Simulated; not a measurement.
## Li3VO4 (Pmn2_1):H_i (+1), local modes and isotope shifts

Aim: the vibrational modes that H_i brings to Li3VO4 (Pmn2_1) at charge +1. Model: a cell of 96 host atoms with 1 H put in, relaxed beforehand.

Main program and level: unnamed code; plane-wave PAW DFT, PBEsol; finite-displacement force constants among the atoms nearest to a defect, the others at rest.

**1. Starting point**

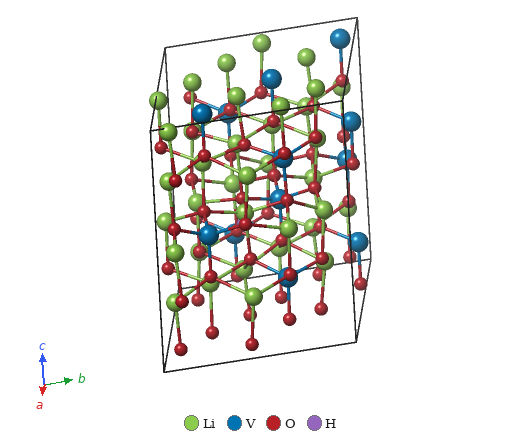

Start, viewed slightly off an axis; lithium green, vanadium blue, oxygen red, hydrogen purple. H lies hidden behind other atoms in this view. Some periodic images of atoms are drawn too.

The cell holds 97 atoms: 36 Li, 12 V, 48 O and 1 H. Cell: a = 13.690 Å, b = 8.299 Å, c = 9.843 Å, α = 90.0°, β = 90.0°, γ = 115.9°. It derives from Li3VO4 (space group Pmn2_1). Nearest the centre at fractional (0.456, 0.299, 0.278): O38 at 0.93 Å, V23 at 0.95 Å, H97 at 1.59 Å, O34 at 2.15 Å, O41 at 2.18 Å, O47 at 2.21 Å, Li59 at 2.51 Å, Li8 at 2.56 Å. The cell carries charge +1.

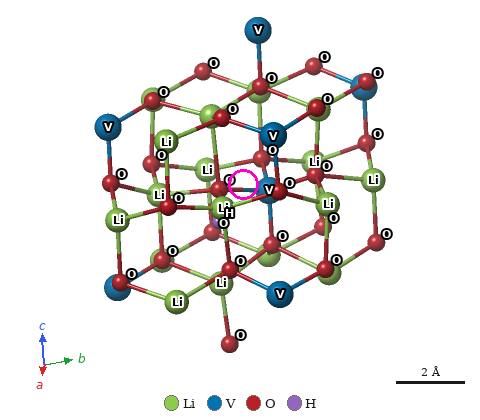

The atoms within 5 Å of the centre. A ring marks the centre wherever it is empty.

The cell's shortest repeat is 8.3 Å.

**2. Vibrational modes, charge +1**

Forces under small displacements give the force constants. A mode that lives on the defect needs only the atoms around it, at up to six displacements each.

The 5 atoms nearest to the defect's light atom are displaced in turn, the others stay at rest.

phon.qp1/input.yaml

```yaml
crystal:
  lattice:
    - [12.57202433, 5.41796067, 0.0]
    - [-6.28601216, 5.41796067, 0.0]
    - [0.0, 0.0, 9.84331472]
  atoms:
    - { symbol: Li, position: [0.3003302482, 0.36486843647, -0.00232523543] }
    - { symbol: Li, position: [0.63668600571, 0.03218554593, 0.00852472215] }
[... 1 atom line left out ...]
    - { symbol: Li, position: [0.19161554789, 0.13369858481, 0.25381355321] }
    - { symbol: Li, position: [0.52838493564, 0.8099110679, 0.25329495316] }
[... 2 atom lines left out ...]
    - { symbol: Li, position: [0.35260592619, 0.95848012641, 0.25306867764] }
    - { symbol: Li, position: [0.69714939612, 0.64487539274, 0.25663950616] }
[... 1 atom line left out ...]
    - { symbol: Li, position: [0.4666831828, 0.19157280109, -0.01222439676] }
[... 1 atom line left out ...]
    - { symbol: Li, position: [0.21888859945, 0.94317966187, 0.00496142892] }
    - { symbol: Li, position: [0.55728290986, 0.62171977677, -0.00200437005] }
[... 1 atom line left out ...]
    - { symbol: Li, position: [0.27475333815, 0.55696656876, 0.25364781444] }
    - { symbol: Li, position: [0.63966918774, 0.23139021203, 0.27614774607] }
[... 3 atom lines left out ...]
    - { symbol: V, position: [0.7160653392, 0.44218161249, 0.00845460757] }
[... 1 atom line left out ...]
    - { symbol: V, position: [0.44335041489, 0.39527374217, 0.2440155447] }
[... 1 atom line left out ...]
    - { symbol: O, position: [0.18182107128, 0.14111179467, 0.05559859075] }
[... 3 atom lines left out ...]
    - { symbol: O, position: [0.39030807837, 0.77854323642, 0.32477552708] }
    - { symbol: O, position: [0.73158738476, 0.46198308296, 0.33120471073] }
[... 1 atom line left out ...]
    - { symbol: O, position: [0.36430858834, 0.95863741154, 0.05374561591] }
    - { symbol: O, position: [0.69552698077, 0.62238461391, 0.05746654261] }
    - { symbol: O, position: [0.32083236551, 0.36149725179, 0.30444552257] }
    - { symbol: O, position: [0.65355379063, 0.02218904366, 0.31168929843] }
[... 2 atom lines left out ...]
    - { symbol: O, position: [0.47639566868, 0.20598417447, 0.28205034589] }
[... 1 atom line left out ...]
    - { symbol: O, position: [0.21005483604, 0.92197520565, 0.30476304901] }
    - { symbol: O, position: [0.54281681554, 0.58868930743, 0.30181672575] }
[... 2 atom lines left out ...]
    - { symbol: O, position: [0.61130796482, 0.24440488402, 0.07303633418] }
[... 2 atom lines left out ...]
    - { symbol: O, position: [0.44134595481, 0.39525802332, 0.07360339322] }
[... 1 atom line left out ...]
    - { symbol: Li, position: [0.30318480751, 0.36379396668, 0.50819420026] }
[... 9 atom lines left out ...]
    - { symbol: Li, position: [0.47549032583, 0.19198951039, 0.51087166323] }
[... 1 atom line left out ...]
    - { symbol: Li, position: [0.21959646064, 0.94318263573, 0.50588055501] }
    - { symbol: Li, position: [0.5567852105, 0.61605890115, 0.5079357229] }
[... 6 atom lines left out ...]
    - { symbol: V, position: [0.72592530465, 0.45281618372, 0.50495719067] }
[... 3 atom lines left out ...]
    - { symbol: O, position: [0.18173883823, 0.13962118265, 0.55568251372] }
[... 6 atom lines left out ...]
    - { symbol: O, position: [0.36439303394, 0.9565655449, 0.55014057942] }
    - { symbol: O, position: [0.69830595228, 0.62422388428, 0.55987438962] }
[... 10 atom lines left out ...]
    - { symbol: O, position: [0.62425823782, 0.24748420123, 0.54973298585] }
[... 2 atom lines left out ...]
    - { symbol: O, position: [0.44312027634, 0.38571559879, 0.56859086747] }
[... 1 atom line left out ...]
    - { symbol: H, position: [0.51440162163, 0.2019257841, 0.19394815336] }
  host:
    repeats: [1, 1, 2]
    atoms:
      - { symbol: Li, position: [0.30519943, 0.3629107, 0.01017889] }
      - { symbol: Li, position: [0.63853277, 0.02957736, 0.01017889] }
      # ... 46 more atoms of the perfect host
total_charge: 1
basis:
  ecutwfc: 420
  xc_grid: 2
hamiltonian:
  xc: pbesol
kpoints:
  mp_grid: { grid: [1, 1, 1] }
scf:
  occupations: { method: fermi_dirac, width: 0.01 }
  max_iter: 100
output: {}
checkpoint:
  read: "../qp1.relax_smeared.run"
  write: "../phon.qp1.run"
  compress: false
  write_wavefunctions: false
  write_every: 100000
phonons:
  supercell: [1, 1, 1]
  displaced_sites: [10, 16, 37, 43, 96]
```

The run is started by

```
dft run input.yaml --threads 4 --pin off --max-ram 7536MiB --backend cpu --events-out ev --progress --plain --runs-dir out
```

Numbers of over 12 decimals in the logs are rounded to 6 here.

The log of the run:

```text
[... repeated set-up lines and file paths are left out, and long positions are rounded to six places ...]
Engine: dft, x86_64-unknown-linux-gnu
Pseudopotentials: kind: paw
Pseudopotential: Li, paw, valence charge 3, recommended cutoff 420 eV (normal), Li.paw
Pseudopotential: V, paw, valence charge 13, recommended cutoff 420 eV (normal), V.paw
Pseudopotential: O, paw, valence charge 6, recommended cutoff 420 eV (normal), O.paw
Pseudopotential: H, paw, valence charge 1, recommended cutoff 420 eV (normal), H.paw
Functional definition: PBEsol
  exchange = pbesol_x
  correlation = pbesol_c
Crystal: 97 atoms, lattice volume = 1005.712 Å³
Basis set: ecut = 420 eV, 19633 PW (Γ), exchange–correlation on 192×120×144 points (8 copies of the dense FFT grid, shifted against one another)
Bands: 373, of which v1, the nominal top of the filled ones, is band 276 counted from 1 (275 counted from 0)
Symmetry: 1 space group operations
k-points: 1
Non-local potential: Li, projectors of the file, l = 0: 3, l = 1: 2, l = 2: 1
Non-local potential: V, projectors of the file, l = 0: 3, l = 1: 2, l = 2: 3, l = 3: 1
Non-local potential: O, projectors of the file, l = 0: 2, l = 1: 2, l = 2: 1
Non-local potential: H, projectors of the file, l = 0: 2, l = 1: 1
PAW form: soft (Blöchl's): semilocal exchange-correlation on the pseudo side does not see the compensation charge
PAW frozen core: V, regenerated for the run's functional, and the local potential with it (the file was generated under x = pbe(κ = 0.804, μ = 0.219515), c = pbe(β = 0.066725))
PAW frozen core: O, regenerated for the run's functional, and the local potential with it (the file was generated under x = pbe(κ = 0.804, μ = 0.219515), c = pbe(β = 0.066725))
PAW one-centre angular grid: Li, 110 points (default); XC on 64 Gauss nodes
PAW one-centre angular grid: V, 590 points (default); XC on 64 Gauss nodes
PAW one-centre angular grid: O, 110 points (default); XC on 64 Gauss nodes
PAW one-centre angular grid: H, 110 points (default); XC on 64 Gauss nodes
Initial density: read from a saved state, or passed on in memory by an earlier SCF of this step, an earlier step, the calling program or the single point that the run made first
Stability of the state it starts from, as read at its close in the unpolarized treatment: not read negative (Ritz values of 1 − χ₀K, real part plus size of imaginary part, from 1.0 to 1.2, by its mixing steps under no symmetry)
Initial wavefunctions: those read from a saved state, or passed on in memory by an earlier step or the calling program
Functional: x = pbesol(κ = 0.804, μ = 0.123457), c = pbesol(β = 0.046)
iter 1 solved again at ethr=2.28e-12 eV; its pass at ethr=3.10e-3 eV (dr2=1.26e-8 eV) is discarded
SCF iter   1: F=—  HF=-68980.769023 eV  |F-HF|=—  |Δ(HF+E_count)|=         —  Δρ=1.09e-6  dr2=1.27e-8  ethr=2.28e-12  ⟨swp⟩=2.0  Hψ=1307  notcnv=0
preconditioner: auto → Resta (q_TF=auto, 2.469 Å⁻¹)  ε∞=4.7  [insulator: Δε(μ)=3.297 eV  Ē_g=11.860 eV  σ=0.010 eV  W_gap=1.00  n_scr=264 (ndim 8)  ℏωp=22.9 eV  f_vac=0.040  D(μ)=0.00/eV (n_scr^D=0)  ε∞_Penn≈4.7]
SCF iter   2: F=—  HF=-68980.769023 eV  |F-HF|=—  |Δ(HF+E_count)|=   3.00e-9  Δρ=7.04e-7  dr2=6.13e-9  ethr=2.28e-12  ⟨swp⟩=2.0  Hψ=523  notcnv=0
SCF iter   3: F=—  HF=-68980.769023 eV  |F-HF|=—  |Δ(HF+E_count)|=   1.72e-9  Δρ=5.93e-7  dr2=4.58e-9  ethr=1.11e-12  ⟨swp⟩=2.0  Hψ=560  notcnv=0
SCF iter   4: F=—  HF=-68980.769023 eV  |F-HF|=—  |Δ(HF+E_count)|=   1.03e-9  Δρ=3.52e-7  dr2=1.55e-9  ethr=1.00e-12  ⟨swp⟩=2.0  Hψ=560  notcnv=0
SCF iter   5: F=—  HF=-68980.769023 eV  |F-HF|=—  |Δ(HF+E_count)|=  7.28e-11  Δρ=8.89e-8  dr2=7.49e-11  ethr=1.00e-12  ⟨swp⟩=1.0  Hψ=373  notcnv=0
SCF iter   6: F=-68980.769023 eV  HF=-68980.769023 eV  |F-HF|=4.37e-11  |Δ(HF+E_count)|=  5.82e-11  Δρ=5.27e-8  dr2=2.58e-11  ethr=1.00e-12  ⟨swp⟩=4.0  Hψ=914  notcnv=0
SCF 1 converged in 6 iterations: F = -68980.769023 eV  dr2 = 2.58e-11
[...]
SCF 8 converged in 12 iterations: F = -68980.768943 eV  dr2 = 5.34e-12
[...]
SCF 9 converged in 10 iterations: F = -68980.768960 eV  dr2 = 5.36e-13
[...]
SCF 10 converged in 12 iterations: F = -68980.768987 eV  dr2 = 2.80e-12
[...]
SCF 11 converged in 10 iterations: F = -68980.768996 eV  dr2 = 6.86e-13
[...]
SCF 12 converged in 12 iterations: F = -68980.768953 eV  dr2 = 4.45e-12
[...]
SCF 13 converged in 10 iterations: F = -68980.768916 eV  dr2 = 7.06e-13
[...]
SCF 14 converged in 12 iterations: F = -68980.768984 eV  dr2 = 2.34e-12
[...]
SCF 27 converged in 10 iterations: F = -68980.769003 eV  dr2 = 1.01e-12
[...]
SCF 28 converged in 12 iterations: F = -68980.769011 eV  dr2 = 3.17e-12
[...]
SCF 29 converged in 10 iterations: F = -68980.768995 eV  dr2 = 9.93e-13
[...]
SCF 30 converged in 13 iterations: F = -68980.769015 eV  dr2 = 1.40e-12
[...]
SCF 31 converged in 10 iterations: F = -68980.769013 eV  dr2 = 9.99e-13
SCF converged after 6 iterations
Free energy (F): -68980.769023 eV
Harris-Foulkes:  -68980.769023 eV  (|F-HF|=4.37e-11)
Internal energy: -68980.769023 eV  (E = F + TS)
E sigma→0 (E₀):  -68980.769023 eV
Fermi energy:    4.789734 eV
--- Per-component energies (eV) ---
  E_band       = -7397.222104
  E_kinetic    = 13254.384267
  E_local      = -43682.331187  (includes V_loc(G=0)·N_el)
  E_nonlocal   = 539.446461
  E_hartree    = 16962.066037
  E_xc         = -5450.739816
  E_vxc        = -6983.465626  (∫ρ·V_xc dr)
  E_paw        = -21022.061549  (= ΣΔE_a)
  E_vpaw       = -4449.509123  (= ΣTr[D̂ρ^β])
  E_aug_tail   = 0.120984  (compensation charges beyond the density's cutoff)
  E_ewald      = -29585.144188
  E_core_change = 3.489969  (= ΣΔE_core)
  E_smearing   = -0.000000  (= −TS)
  E_closure    = 0.000000  (closes the sum)
  E_deformation_potential = 15.049533  (in the stress; not in F)
  Σ components = -68980.769023   (vs F -68980.769023, Δ=0.00e0)
--- Forces (eV/Å), atoms counted from 1 ---
  atom   1  Li     0.00077179    -0.00108869     0.00064465
  atom   2  Li    -0.00074664     0.00108067     0.00161731
  [... 5 atoms left out ...]
  atom   8  Li     0.00062951     0.00333609    -0.00414294
  [... 8 atoms left out ...]
  atom  17  Li     0.00108817     0.00320916     0.00049264
  [... 5 atoms left out ...]
  atom  23  V      0.00475280     0.00083199    -0.00010607
  [... 10 atoms left out ...]
  atom  34  O      0.00102999    -0.00093335    -0.00111507
  [... 3 atoms left out ...]
  atom  38  O     -0.00353653    -0.00186422     0.00728939
  [... 2 atoms left out ...]
  atom  41  O     -0.00097123     0.00020089     0.00042282
  [... 5 atoms left out ...]
  atom  47  O      0.00044855    -0.00122128    -0.00107504
  [... 11 atoms left out ...]
  atom  59  Li    -0.00032096     0.00050904     0.00234061
  [... 35 atoms left out ...]
  atom  95  O      0.00083447     0.00014418    -0.00069474
  [... 1 atom left out ...]
  atom  97  H     -0.00161633    -0.00207192    -0.00683550
  max |Σ_I F_I| component: 4.24e-5 eV/Å
--- Band table (eV) ---
  k-point 0: bands = ["-60.4035", "-59.8866", "-59.7890", "-59.7607", [... 365 left out ...] "13.7895", "13.8051", "13.8304", "13.8681"]
--- Phonons: 30 displaced members + reference (amplitude 0.0025 Å, Σ member SCF iterations 333) ---
  symmetry images taken by strict's conditions (phonons.symmetry_images: auto; settled by no image being taken that strict refuses)
  force constants formed among 5 of 97 sites (Li 10, Li 16, O 37, O 43, H 96); the other 92 at rest. The modes move the named sites alone.
  the frequencies, the zero-point energy and the sums are of the block with the acoustic sum rule laid on its rows. Row sums over every site: 3.3e-4 eV/Å² at the most
  transpose residual: 3.6e-4 eV/Å²
  largest component of a force at the reference: 7.3e-3 eV/Å on a named site, 4.9e-3 eV/Å on a site at rest
  frequencies among the named sites at Γ of the cell (cm⁻¹): 199.66 253.80 271.75 289.89 308.31 356.07 402.97 426.54 495.50 527.19 556.50 650.19 840.79 1253.44 2848.93
  unstable modes among the named sites: 0
  frequencies as built, with no sum rule (cm⁻¹): 199.67 253.80 271.75 289.90 308.31 356.07 402.98 426.54 495.50 527.20 556.50 650.19 840.79 1253.44 2848.93
  zero-point energy: 0.600178 eV/cell   skipped modes (ω ≤ 0): 0
  not written: the harmonic force-constant file, the file of eigenvectors (these modes' are written with the force constants), the density of states and the dispersion, which are of every site
```

It took 4.7 min on 4 threads of Intel Xeon Platinum 8259CL at 2.50GHz (Skylake/Cascade Lake), shared host; peak memory 1.6 GiB.

The column dr2 measures how far the density is from self-consistency, as an energy; F and HF (Harris–Foulkes) agree once it is small.

Frequencies (cm⁻¹): 200, 254, 272, 290, 308, 356, 403, 427, 496, 527, 556, 650, 841, 1253, 2849.

The highest modes, neighbours within 0.3 cm⁻¹ together, with the atoms that hold the largest share of the mass-weighted motion:

```csv
mode (cm⁻¹),modes,mostly on,share
2849,1,H97,0.93
1253,1,H97,0.95
841,1,H97,0.84
650,1,O44,0.93
556,1,O38,0.74
527,1,Li17,0.78
496,1,Li11,0.88
427,1,Li17,0.71
403,1,Li11,0.95
356,1,Li11,0.54
308,1,2 O atoms,0.89
290,1,O44,0.54
```

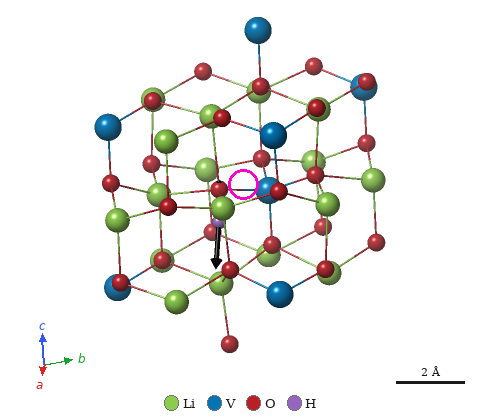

Displacements in the mode at 2849 cm⁻¹; arrows are exaggerated. A ring marks the centre wherever it is empty.

The same force constants with one atom's mass changed (harmonic; one of equivalent atoms and modes; a selection: the three modes with most weight on each atom were tried, and rows pass where the shift fits the atom's share). 0.113 u is the muon, whose zero-point motion makes the harmonic value poor.

```csv
atom,mass (u),new mass (u),mode (cm⁻¹),with the new mass (cm⁻¹),old over new
H97,1.008,0.113,2849,8244,0.346
H97,1.008,0.113,1253,3667,0.342
H97,1.008,2.014,2849,2082,1.369
H97,1.008,2.014,1253,911,1.376
H97,1.008,2.014,841,655,1.284
H97,1.008,3.016,2849,1754,1.624
H97,1.008,3.016,1253,770,1.628
O44,15.999,17.999,650,616,1.055
O38,15.999,17.999,556,539,1.033
O44,15.999,17.999,308,299,1.031
O44,15.999,17.999,290,280,1.034
O38,15.999,17.999,272,260,1.046
O38,15.999,17.999,254,247,1.026
```

**3. Results**

- atoms displaced: 5
- highest modes: 2849, 1253, 841, 650 cm⁻¹
- highest mode lies on: H97, share 0.93

In words: The highest mode among the displaced atoms lies at 2849 cm⁻¹, with a share of 0.93 on H97. More than 3 % above the host's highest zone-centre mode (924 cm⁻¹, from a linear-response run of the host's unit cell, which may be at another functional or a lower cutoff, so it is good to some per cent) lie 2849 cm⁻¹ (H97), 1253 cm⁻¹ (H97). A mode above the host's spectrum can't spread into the crystal, and holding atoms can only lower the highest mode, so that one is local unless the host has higher modes off the zone centre. In the relaxed cell the nearest neighbours of H97 are O38 at 1.02 Å, O44 at 1.70 Å and Li17 at 1.81 Å. Deuterium moves the 2849 cm⁻¹ mode to 2082 cm⁻¹, a ratio of 1.369 against √2 = 1.414 for a hydrogen on a fixed wall. These values are harmonic: anharmonicity lowers a free stretch of hydrogen by some per cent, and for hydrogen in a short hydrogen bond or a bridge it is much larger. Limits: harmonic modes at zero temperature, the far atoms held, one cell of 97 atoms sampled at the zone centre, and PBEsol's own bond lengths, which move frequencies by a few per cent.

[Logs are printed without paths, hosts, clocks, repeated set-up lines and the standing remarks that a program may print on its own settings, such as how far it seeks lower states.]

[Hosts, paths, dates, database ids (printed as entryN), source tags and the programs' standing remarks are cut or masked in the printed files.]

[For some hosts the program warned that the k-mesh of the response run may be too coarse for force constants and the static dielectric constant; such warnings are not shown here.]
